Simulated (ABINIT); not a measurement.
SnS2 (Berndtite-2T), treated twice.

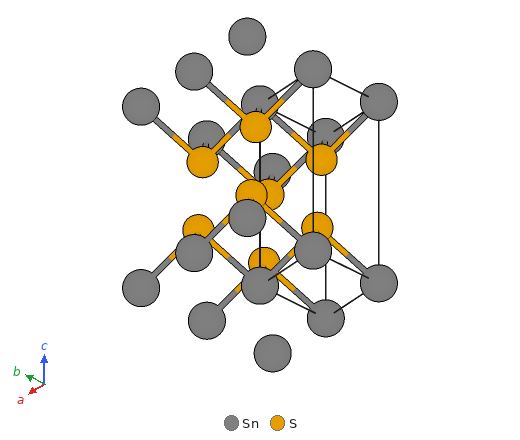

The structure (tin grey, sulfur orange). Bonds to atoms that aren't drawn are left out. 2×2×1 cells are drawn. Some periodic images of atoms are drawn too.

The database entry behind the starting cell differs from later determinations by our own check (c about 0.5 % short), so it need not match the best structure at ambient conditions.

```
Sn S
1.0
     3.63900    0.00000    0.00000
    -1.81950    3.15147    0.00000
     0.00000    0.00000    5.86800
Sn S
1 2
Direct
  0.00000 0.00000 0.00000
  0.33333 0.66667 0.25000
  0.66667 0.33333 0.75000
```

The cell and positions come from the Crystallography Open Database and are kept as given unless a step says otherwise.

The first (ABINIT, G0W0 on PBE, norm-conserving files, 3×3×2 mesh, 160 bands, screening to 130.6 eV, Godby-Needs plasmon pole) moved the gap on the mesh from 1.90 eV to 2.80 eV.

What gap does the second give (ABINIT, G0W0 on PBE, norm-conserving files, 3×3×2 mesh, 160 bands, screening to 130.6 eV, contour deformation)?

2.73 eV, that is −0.07 eV from the first. These two treatments agree here; that need not hold for other pole counts or grids.

A denser mesh or path gives a starting gap of 1.42 eV: the GW mesh misses a band edge, so its gaps are not the fundamental one.

The 3×3×2 mesh is coarse for this cell, which bears on the long-range parts of exchange and screening.

Measured cost of this study's runs, whether or not they are used above (ABINIT, PBE, SnS2, 3 atoms, cutoff 38 Ha), all on 4 MPI ranks of Arm Neoverse V1, shared host:

| run | k-mesh | bands | screening cutoff | frequencies | wall time |
| --- | --- | --- | --- | --- | --- |
| SCF | 6×6×4 | – | – | – | 31 s |
| states at fixed density | 3×3×2 | 176 | – | – | 72 s |
| screening | 3×3×2 | 160 | 4.8 Ha | plasmon pole | 37 s |
| G0W0 self-energy | 3×3×2 | 160 | 4.8 Ha | plasmon pole | 71 s |
| screening | 3×3×2 | 160 | 4.8 Ha | – | 2.5 min |
| G0W0 self-energy | 3×3×2 | 160 | 4.8 Ha | contour deformation | 49 s |

Each time is that of one step. Some steps read the files of earlier runs, which need not all be listed here.

[Paths, hosts, dates, memory and timing lines, banners, echoed tables and standing remarks are left out of the program output.]

[Logs are printed without paths, hosts, clocks, repeated set-up lines and the standing remarks that a program may print on its own settings, such as how far it seeks lower states.]

[Runs of the session that timed out or met a known fault of the program may be left out.]

[Hosts, paths, dates, database ids (printed as entryN), source tags and the programs' standing remarks are cut or masked in the printed files.]

[G0W0 gaps are taken among the corrected bands and points alone; a level outside them can change the order at an edge.]

[Where the unnamed code stands beside ABINIT at settings called matched, ABINIT's density can come from a denser mesh and the files from another edition; pairs whose starting gaps differed by over 0.03 eV were left out, so agreement reads better than it is.]
